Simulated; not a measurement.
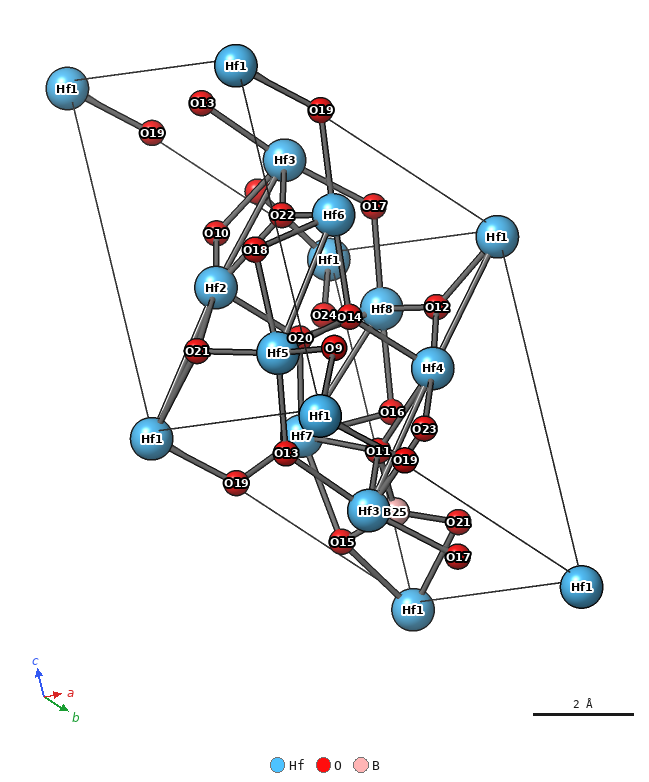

**Figure 1.** The structure (ball-and-stick view of the cell of the calculation, seen at an oblique angle; atoms are numbered from 1 in the order of the input). An atom can appear more than once, as a periodic image.

**Run report: Hf$_{8}$BO$_{16}$ (charge +2), single-point calculation (part 1 of 2)**

Hf$_{8}$BO$_{16}$ (defect cell, 25 atoms in the cell, total charge +2), computed with DFT, PBEsol, plane waves, PAW, Ueff = 5 eV on Hf d, spin-polarised.

The structure derives from a Materials Project entry. Figures and captions count atoms from 1; the log counts them from 0 in places.

Input:
```yaml
crystal:
  lattice:
    - [-4.8301248097, 4.8301248097, 0.0]
    - [-4.8301248097, -4.8301248097, 0.0]
    - [4.8301248097, 0.0, 6.4194328281]
  atoms:
    - { symbol: Hf, position: [-0.022535608, 1.0098828859, -0.0140635712] }
    - { symbol: Hf, position: [0.2673562787, 0.2381714541, 0.5102954365] }
    - { symbol: Hf, position: [0.4911849666, 0.5114072264, -0.0074766355] }
    - { symbol: Hf, position: [0.742902019, 0.7583089711, 0.5023135666] }
    - { symbol: Hf, position: [0.6535897801, 0.1427911585, 0.2513614176] }
    - { symbol: Hf, position: [0.8760736953, 0.3703839894, 0.7427031066] }
    - { symbol: Hf, position: [0.1026492095, 0.595747204, 0.2718088937] }
    - { symbol: Hf, position: [0.3700386012, 0.8860668532, 0.7596567079] }
    - { symbol: O, position: [0.9547096144, 0.1658954273, 0.2579793607] }
    - { symbol: O, position: [0.1773132281, 0.3706977165, 0.7356152706] }
    - { symbol: O, position: [0.4076036702, 0.6848853687, 0.252846597], spin: 0.2 }
    - { symbol: O, position: [0.6736630806, 0.8973414925, 0.7500960742] }
    - { symbol: O, position: [0.480634468, 0.2055739974, 0.0068220163] }
    - { symbol: O, position: [0.7249049581, 0.4507254593, 0.5008567452] }
    - { symbol: O, position: [0.0416333353, 0.7097210506, 0.0294037787], spin: 0.2 }
    - { symbol: O, position: [0.2287192412, 0.9310399762, 0.495582236] }
    - { symbol: O, position: [0.5494529658, 0.8189869108, 0.0074308755], spin: 0.2 }
    - { symbol: O, position: [0.7673692375, 0.0616863498, 0.49975429] }
    - { symbol: O, position: [0.0246328873, 0.3085328691, 0.0019428053] }
    - { symbol: O, position: [0.279839363, 0.5521154453, 0.5175888198] }
    - { symbol: O, position: [0.3280731762, 0.0343058375, 0.2253730882], spin: 0.2 }
    - { symbol: O, position: [0.5826271573, 0.3676075504, 0.7597435619] }
    - { symbol: O, position: [0.8053043165, 0.6049491274, 0.2517251454] }
    - { symbol: O, position: [0.0608308745, 0.8610935032, 0.7485841218] }
    - { symbol: B, position: [0.2793917064, 0.7976854882, 0.1421731839], spin: 0.2 }
  host:
    lattice:
      - [4.8301248097, 0.0, 0.0]
      - [0.0, 4.8301248097, 0.0]
      - [0.0, 0.0, 3.209716414]
    atoms:
      - { symbol: Hf, position: [0.0, 0.0, 0.0] }
      - { symbol: Hf, position: [0.5, 0.5, 0.5] }
      - { symbol: O, position: [0.1949699023, 0.8050300977, 0.5] }
      - { symbol: O, position: [0.3050300977, 0.3050300977, 0.0] }
      - { symbol: O, position: [0.6949699023, 0.6949699023, 0.0] }
      - { symbol: O, position: [0.8050300977, 0.1949699023, 0.5] }
total_charge: 2
basis:
  ecutwfc: 420
  xc_grid: 2
kpoints:
  mp_grid: { grid: [2, 2, 2], shift: [0.0, 0.0, 0.0] }
hamiltonian:
  xc: pbesol
  hubbard: { sites: [{ species: Hf, l: d, u_eff: 5.0 }], double_counting: amf }
scf:
  occupations: { method: gaussian, width: 0.01 }
output:
  forces: true
  eigenvalues: true
magnetization:
  spin_polarized: true
```

Run on 4 threads of Intel Xeon @ 2.50GHz (Skylake/Cascade Lake), 64 GiB of memory available, shared host.

Command:
```bash
dft run input.yaml --threads 4 --pin off --max-ram 10240MiB --backend cpu --events-out ev --progress --plain --runs-dir out
```

The program's output:
```
Hf: projections on atomic orbitals take those of the free atom [Kr 4d10] 4f14 5s2 5p6 5d2 6s2, of charge +0.00 (hamiltonian.pseudopotentials.projection_atoms); the dataset's partial waves leave at most 4.9e-5 of an orbital's norm unspanned inside its sphere
O: projections on atomic orbitals take those of the free atom [He] 2s2 2p4, of charge +0.00 (hamiltonian.pseudopotentials.projection_atoms); the dataset's partial waves leave at most 1.9e-8 of an orbital's norm unspanned inside its sphere
B: projections on atomic orbitals take those of the free atom [He] 2s2 2p1, of charge +0.00 (hamiltonian.pseudopotentials.projection_atoms); the dataset's partial waves leave at most 3.0e-9 of an orbital's norm unspanned inside its sphere
Engine: dft, x86_64-unknown-linux-gnu
Pseudopotentials: kind: paw
Pseudopotential: Hf, paw, valence charge 26, recommended cutoff 420 eV (normal), Hf.paw
Pseudopotential: O, paw, valence charge 6, recommended cutoff 420 eV (normal), O.paw
Pseudopotential: B, paw, valence charge 3, recommended cutoff 420 eV (normal), B.paw
Functional definition: PBEsol
  exchange = pbesol_x
  correlation = pbesol_c
Crystal: 25 atoms, lattice volume = 299.532 Å³
Basis set: ecut = 420 eV, 5841 PW (Γ), exchange–correlation on 96×96×108 points (8 copies of the dense FFT grid, shifted against one another)
Bands: 184, of which v1, the nominal top of the filled ones, is band 153 counted from 1 (152 counted from 0)
Symmetry: 1 space group operations
Space group: P1 (ITA 1), of the structure as read, at distance tolerance 6.7e-5 Å
Magnetic group: BNS 1.1 (UNI 1), of the structure as read, at distance tolerance 6.7e-5 Å
k-points: 8
Non-local potential: Hf, projectors of the file, l = 0: 3, l = 1: 2, l = 2: 2, l = 3: 3
Non-local potential: O, projectors of the file, l = 0: 2, l = 1: 2, l = 2: 1
Non-local potential: B, projectors of the file, l = 0: 2, l = 1: 2, l = 2: 1
PAW form: soft (Blöchl's): semilocal exchange-correlation on the pseudo side does not see the compensation charge
PAW frozen core: Hf, regenerated for the run's functional, and the local potential with it (the file was generated under x = pbe(κ = 0.804, μ = 0.2195149727645171), c = pbe(β = 0.06672455060314922))
PAW frozen core: O, regenerated for the run's functional, and the local potential with it (the file was generated under x = pbe(κ = 0.804, μ = 0.2195149727645171), c = pbe(β = 0.06672455060314922))
PAW frozen core: B, regenerated for the run's functional, and the local potential with it (the file was generated under x = pbe(κ = 0.804, μ = 0.2195149727645171), c = pbe(β = 0.06672455060314922))
PAW one-centre angular grid: Hf, 590 points (default); XC on 64 Gauss nodes
PAW one-centre angular grid: O, 110 points (default); XC on 64 Gauss nodes
PAW one-centre angular grid: B, 110 points (default); XC on 64 Gauss nodes
Initial density: superposition of atomic densities (chi_scale 0.1, normalization cell, long waves kept (reshape's long-wave potential 0.08 eV rms))
Starting moments: Σ|m| = 1 μB on 5 of 25 sites
Initial wavefunctions: pseudopotential atomic-orbital guess
Functional: x = pbesol(κ = 0.804, μ = 0.12345679012345678), c = pbesol(β = 0.046)
SCF iter   1: F=—  HF=-133997.519909 eV  |F-HF|=—  |Δ(HF+E_count)|=         —  Δρ=5.96e-2 (↑5.96e-2 ↓5.60e-2)  dr2=4.60e1  dr2_m=1.14e-1  M=0.062 μB ∫|m|=0.235 μB  β_m=0.30  ethr=3.10e-3  ⟨swp⟩=5.1  Hψ=8817  notcnv=0  defer=128
preconditioner: auto → Resta (q_TF=auto, 2.737 Å⁻¹)  ε∞=4.6  [insulator: Δε(μ)=0.010 eV  Ē_g=19.111 eV  σ=0.010 eV  W_gap=0.51  n_scr=104 (ndim 8)  ℏωp=36.5 eV  f_vac=0.009  D(μ)=11.16/eV (n_scr^D=84)  ε∞_Penn≈4.6]
spin=Collinear: Resta preconditioning applied to the charge; magnetization (m = ρ↑ − ρ↓) channel mixes plain (no charge-response kernel on spin).
SCF iter   2: F=—  HF=-133988.143716 eV  |F-HF|=—  |Δ(HF+E_count)|=    9.38e0  Δρ=3.48e-2 (↑3.48e-2 ↓3.35e-2)  dr2=1.67e1  dr2_m=6.64e-2  M=0.250 μB ∫|m|=0.323 μB  β_m=0.30  ethr=3.10e-3  ⟨swp⟩=2.8  Hψ=5783  notcnv=0  defer=408
SCF iter   3: F=—  HF=-133982.895755 eV  |F-HF|=—  |Δ(HF+E_count)|=    5.25e0  Δρ=1.54e-2 (↑1.43e-2 ↓1.54e-2)  dr2=3.15e0  dr2_m=3.69e-2  M=0.411 μB ∫|m|=0.442 μB  β_m=0.30  ethr=3.10e-3  ⟨swp⟩=3.0  Hψ=5577  notcnv=0  defer=412
SCF iter   4: F=—  HF=-133981.920445 eV  |F-HF|=—  |Δ(HF+E_count)|=   9.75e-1  Δρ=6.76e-3 (↑6.76e-3 ↓6.60e-3)  dr2=4.41e-1  dr2_m=2.42e-2  M=0.508 μB ∫|m|=0.531 μB  β_m=0.30  ethr=1.03e-3  ⟨swp⟩=3.2  Hψ=5634  notcnv=0  defer=413
SCF iter   5: F=—  HF=-133982.115910 eV  |F-HF|=—  |Δ(HF+E_count)|=   1.95e-1  Δρ=5.16e-3 (↑5.16e-3 ↓4.12e-3)  dr2=8.92e-2  dr2_m=2.63e-2  M=0.760 μB ∫|m|=0.774 μB  β_m=0.30  ethr=1.45e-4  ⟨swp⟩=3.0  Hψ=5285  notcnv=0  defer=413
SCF iter   6: F=—  HF=-133982.185862 eV  |F-HF|=—  |Δ(HF+E_count)|=   7.00e-2  Δρ=4.11e-3 (↑4.11e-3 ↓3.61e-3)  dr2=3.51e-2  dr2_m=3.20e-2  M=1.000 μB ∫|m|=1.011 μB  β_m=0.30  ethr=2.93e-5  ⟨swp⟩=3.2  Hψ=4260  notcnv=0  defer=410
SCF iter   7: F=—  HF=-133982.246012 eV  |F-HF|=—  |Δ(HF+E_count)|=   6.02e-2  Δρ=2.71e-3 (↑2.70e-3 ↓2.71e-3)  dr2=5.89e-3  dr2_m=1.88e-2  M=1.000 μB ∫|m|=1.015 μB  β_m=0.30  ethr=1.15e-5  ⟨swp⟩=3.9  Hψ=4914  notcnv=0  defer=410
SCF iter   8: F=—  HF=-133982.288922 eV  |F-HF|=—  |Δ(HF+E_count)|=   4.29e-2  Δρ=2.18e-3 (↑2.18e-3 ↓1.99e-3)  dr2=2.47e-3  dr2_m=1.15e-2  M=1.000 μB ∫|m|=1.019 μB  β_m=0.30  ethr=1.93e-6  ⟨swp⟩=3.2  Hψ=5631  notcnv=0  defer=410
Mixer restart at iter 8: flushing history
spin-set hold released at iteration 8 (site moments contracting): the magnetisation degrees of freedom join the quasi-Newton model from the next iteration; the mixer history was flushed
SCF iter   9: F=—  HF=-133982.313718 eV  |F-HF|=—  |Δ(HF+E_count)|=   2.48e-2  Δρ=1.76e-3 (↑1.76e-3 ↓1.50e-3)  dr2=2.99e-3  dr2_m=6.84e-3  M=1.000 μB ∫|m|=1.022 μB  β_m=0.57  ethr=8.11e-7  ⟨swp⟩=3.4  Hψ=5082  notcnv=0  defer=410
SCF iter  10: F=—  HF=-133982.353100 eV  |F-HF|=—  |Δ(HF+E_count)|=   3.94e-2  Δρ=5.87e-4 (↑5.87e-4 ↓2.64e-4)  dr2=2.14e-3  dr2_m=2.20e-4  M=1.000 μB ∫|m|=1.036 μB  β_m=0.82  ethr=8.11e-7  ⟨swp⟩=5.0  Hψ=6669  notcnv=0  defer=410
SCF iter  11: F=—  HF=-133982.354420 eV  |F-HF|=—  |Δ(HF+E_count)|=   1.32e-3  Δρ=2.69e-4 (↑2.69e-4 ↓2.48e-4)  dr2=7.44e-4  dr2_m=5.74e-6  M=1.000 μB ∫|m|=1.037 μB  β_m=0.69  ethr=7.01e-7  ⟨swp⟩=3.1  Hψ=5530  notcnv=0  defer=410
SCF iter  12: F=—  HF=-133982.354040 eV  |F-HF|=—  |Δ(HF+E_count)|=   3.79e-4  Δρ=7.33e-5 (↑7.30e-5 ↓7.33e-5)  dr2=5.53e-5  dr2_m=2.28e-6  M=1.000 μB ∫|m|=1.037 μB  β_m=0.79  ethr=2.44e-7  ⟨swp⟩=2.0  Hψ=4974  notcnv=0  defer=410
SCF iter  13: F=—  HF=-133982.353843 eV  |F-HF|=—  |Δ(HF+E_count)|=   1.98e-4  Δρ=4.11e-5 (↑4.11e-5 ↓3.47e-5)  dr2=1.41e-5  dr2_m=3.26e-7  M=1.000 μB ∫|m|=1.037 μB  β_m=0.84  ethr=1.81e-8  ⟨swp⟩=2.5  Hψ=5082  notcnv=0  defer=410
SCF iter  14: F=—  HF=-133982.353844 eV  |F-HF|=—  |Δ(HF+E_count)|=   1.63e-6  Δρ=2.17e-5 (↑2.17e-5 ↓2.17e-5)  dr2=4.83e-6  dr2_m=4.96e-8  M=1.000 μB ∫|m|=1.037 μB  β_m=0.76  ethr=4.61e-9  ⟨swp⟩=2.5  Hψ=4870  notcnv=0  defer=410
SCF iter  15: F=—  HF=-133982.353844 eV  |F-HF|=—  |Δ(HF+E_count)|=   2.88e-7  Δρ=7.55e-6 (↑7.55e-6 ↓5.11e-6)  dr2=3.69e-7  dr2_m=2.23e-8  M=1.000 μB ∫|m|=1.037 μB  β_m=0.88  ethr=1.58e-9  ⟨swp⟩=2.5  Hψ=4470  notcnv=0  defer=410
SCF iter  16: F=—  HF=-133982.353844 eV  |F-HF|=—  |Δ(HF+E_count)|=   4.62e-7  Δρ=5.14e-6 (↑5.14e-6 ↓4.87e-6)  dr2=2.27e-7  dr2_m=2.95e-9  M=1.000 μB ∫|m|=1.037 μB  β_m=0.78  ethr=3.28e-11  ⟨swp⟩=13.0  Hψ=16061  notcnv=0
iter 17 did not close the SCF: its close was put off for a magnetic moment that had not settled (scf_convergence_deferred on its scf_iter line)
SCF iter  17: F=-133982.353844 eV  HF=-133982.353844 eV  |F-HF|=1.37e-9  |Δ(HF+E_count)|=   7.65e-9  Δρ=1.64e-6 (↑1.64e-6 ↓9.32e-7)  dr2=1.51e-8  dr2_m=1.02e-9  M=1.000 μB ∫|m|=1.037 μB  β_m=0.85  ethr=3.28e-11  ⟨swp⟩=2.7  Hψ=10369  notcnv=0
SCF iter  18: F=-133982.353844 eV  HF=-133982.353844 eV  |F-HF|=1.40e-9  |Δ(HF+E_count)|=   1.46e-8  Δρ=7.26e-7 (↑7.26e-7 ↓4.74e-7)  dr2=3.37e-9  dr2_m=1.98e-10  M=1.000 μB ∫|m|=1.037 μB  ethr=4.95e-12  ⟨swp⟩=2.1  Hψ=8573  notcnv=0
SCF 1 converged in 18 iterations: F = -133982.353844 eV  dr2 = 3.37e-9
  greatest PAW one-centre occupation: 0.999 electrons in one spin orbital (limit 2), on the Hf atom at site 6 (counted from 0), in its partial waves of l = 3
```

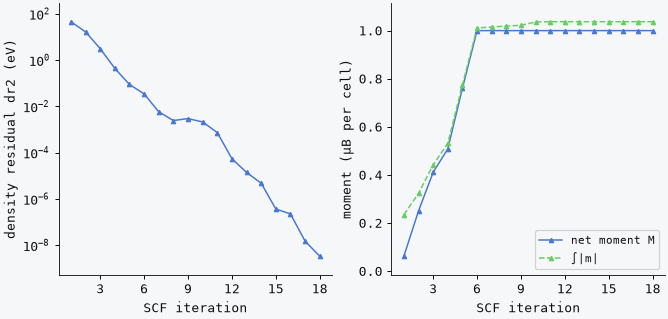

**Figure 2.** Convergence of the self-consistent field: density residual dr2 and magnetic moment against the SCF iteration. The residual falls almost steadily, with no more than small rises. The net moment goes from 0.1 to 1.0 μB per cell.

```
SCF converged after 18 iterations
Magnetization: 1.0000 μB (153.0000 up, 152.0000 down)
Absolute magnetization: 1.0468 μB (∫|ρ↑−ρ↓|, with the PAW one-centre terms)
Spin contamination: 0.0051 ħ² per cell (⟨S²⟩ above its minimum at these occupations)
Per-site moments (μB) at R_I (Å): [(0.002961582387914873, 0.8152092663343101), (0.009653561280382927, 0.8278578083274247), (0.13735209659047115, 0.8537335388046635), (0.016530258882062235, 0.8522193964504486), (0.006040706572275214, 0.8411808679240409), (0.0037347926703333225, 0.8327495432739377), (0.005947781608753446, 0.8130935176673921), (0.002645829210882661, 0.8570158601941493), (0.0024074164335375608, 0.8411808679240409), (0.014401946253809597, 0.8278578083274247), (0.016669249723017667, 0.5937193751579722), (0.0031970595591421765, 0.8152092663343101), (0.003951035194444487, 0.8435609745706165), (0.0017434242723783349, 0.8518090940147859), (0.02417647571280744, 0.5985573201181753), (0.0004054593860352002, 0.8501599111331158), (0.033768091231273716, 0.8586129868425437), (0.0014079885621469345, 0.8327495432739377), (0.0006983832062174318, 0.8274485234940724), (0.0033510081791248893, 0.8167909057143773), (0.00446312972714825, 0.592368440388162), (0.005734054311318677, 0.8513294884185874), (0.009936608108961032, 0.8130935176673921), (0.000774249750872072, 0.8522494147084009), (0.06524969202876602, 0.592368440388162)]
Free energy (F): -133982.353844 eV
Harris-Foulkes:  -133982.353844 eV  (|F-HF|=1.40e-9)
Internal energy: -133982.353844 eV  (E = F + TS)
E sigma→0 (E₀):  -133982.353844 eV
Fermi energy:    16.262042 eV
--- Per-component energies (eV) ---
  E_band       = -389.679628
  E_kinetic    = 6185.790882
  E_local      = -51539.833103  (includes V_loc(G=0)·N_el)
  E_nonlocal   = -9116.591380
  E_hartree    = 23456.619195
  E_xc         = -3555.442876
  E_vxc        = -3630.947388  (∫ρ·V_xc dr)
  E_hubbard    = -0.943927  (on-site DFT+U / exact-exchange correction)
  E_vhub       = -1.887855  (the Hubbard potential's part of the band-sum identity)
  E_paw        = -56966.748040  (= ΣΔE_a)
  E_vpaw       = 10800.510091  (= ΣTr[D̂ρ^β])
  E_aug_tail   = 0.039652  (compensation charges beyond the density's cutoff)
  E_ewald      = -42455.832297
  E_core_change = 10.588050  (= ΣΔE_core)
  E_smearing   = -0.000000  (= −TS)
  E_closure    = 0.000000  (closes the sum)
  E_deformation_potential = 44.055035  (in the stress; not in F)
  Σ components = -133982.353844   (vs F -133982.353844, Δ=0.00e0)
DFT+U double counting: amf (around mean field; hamiltonian.hubbard.double_counting)
```
